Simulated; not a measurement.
**C$_{2}$H$_{8}$OSn: single-point calculation**

System: C$_{2}$H$_{8}$OSn (Sn(OEt)H3).
Method: RKS PBE0-D4/def2-SVP.

The geometry comes from this level: B3LYP-D4/def2-SVP.

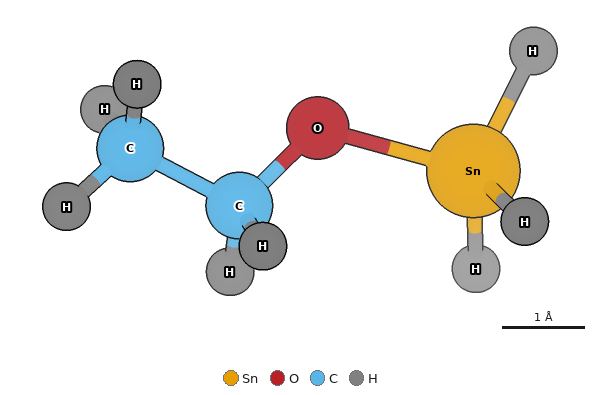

The structure (ball-and-stick view, seen at a tilt). Sticks mark near contacts. Bond lengths as drawn: C–C 1.52 Å, C–H 1.10 to 1.11 Å, C–O 1.41 Å, H–Sn 1.71 to 1.72 Å and O–Sn 2.00 Å.

**The input**
```yaml
crystal:
  periodic: [false, false, false]
  atoms:
    - {symbol: Sn, position_ang: [0.827830, -0.082611, -2.132878]}
    - {symbol: O, position_ang: [0.687280, -0.018624, -0.136540]}
    - {symbol: C, position_ang: [-0.567844, 0.047862, 0.503804]}
    - {symbol: C, position_ang: [-0.352694, 0.049782, 2.008889]}
    - {symbol: H, position_ang: [-1.126389, 0.963435, 0.210745]}
    - {symbol: H, position_ang: [-1.214551, -0.813024, 0.226348]}
    - {symbol: H, position_ang: [-1.313892, 0.104629, 2.545689]}
    - {symbol: H, position_ang: [0.172533, -0.866760, 2.320260]}
    - {symbol: H, position_ang: [0.264940, 0.912309, 2.304500]}
    - {symbol: H, position_ang: [2.516928, -0.137189, -2.402220]}
    - {symbol: H, position_ang: [0.091844, 1.339086, -2.768977]}
    - {symbol: H, position_ang: [0.014014, -1.498877, -2.679640]}
basis:
  gaussian: {orbitals: def2-SVP, initial_orbitals: start.molden}
hamiltonian: {xc: pbe0, dispersion: d4}
output: {orbitals: {seedname: orbitals}}
```

Command:
```bash
dft run in.yaml --threads 4 --pin off --events-out ev --progress --plain --max-ram 3916MiB
```

**What the program printed**
```
Functional definition: PBE0
  name "PBE0"
  cite "Adamo & Barone, J. Chem. Phys. 110, 6158 (1999) doi:10.1063/1.478522"
  cite "Perdew, Burke & Ernzerhof, Phys. Rev. Lett. 77, 3865 (1996) doi:10.1103/PhysRevLett.77.3865"
  parent pbe
  parameter a = 0.25
  parameter kappa = 0.804
  parameter beta = 0.06672455060314922
  exchange = (1 - a)*pbe_x(kappa = kappa, mu = beta*pi^2/3) + a*exact_x
  correlation = pbe_c(beta = beta)
1277 factors; their error is unknown
mean field evaluation 1: about -10074.1473 eV, gradient 3.5e0 eV
mean field evaluation 2: about -10074.1793 eV, gradient 2.5e-2 eV
mean field evaluation 4: about -10074.2468 eV, gradient 8.6e-5 eV
mean field evaluation 8: about -10073.5884 eV, gradient 1.7e1 eV
mean field evaluation 16: about -10074.2468 eV, gradient 3.3e-2 eV
mean field -10074.24681483 eV, -370.2217418753 hartree, gradient 9.0e-5 eV, S^2 0.000000; 1 other end points of the search recorded, 0 dependent functions left out
reference -10074.24684798 eV, -370.2217430935 hartree; 25, 25 occupied and 83, 83 virtual orbitals, 1277 factors
Total energy: -10074.42530343 eV, -370.2283012102 hartree
```

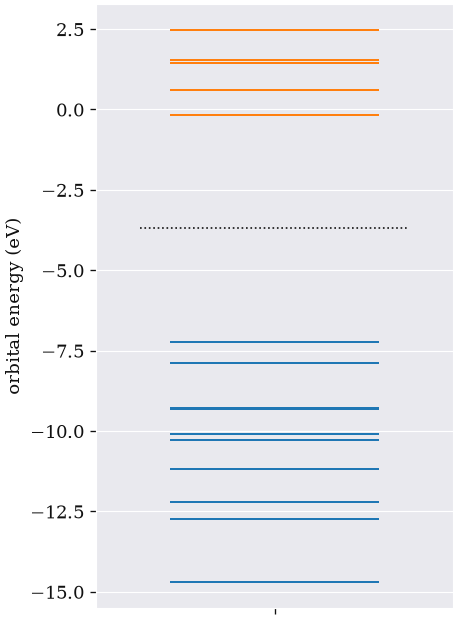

Orbital energies near the frontier; the dotted line parts filled from empty levels, and levels within 0.02 eV of each other stand side by side. Highest filled −7.22 eV, lowest empty −0.16 eV, 7.06 eV apart.

**Results in brief**

```csv
quantity,value
outcome,converged
total energy,−10074.4253 eV
mean-field energy,−10074.2468 eV
dispersion energy,−0.1785 eV
SCF solution under orbital rotations,stable
HOMO,−7.22 eV
LUMO,−0.16 eV
hardware,"4 threads of Intel Xeon @ 2.70GHz, 180 GiB of memory available, shared host"
wall time,2 s (CPU time 6.3 s)
peak memory,0.25 GiB
```
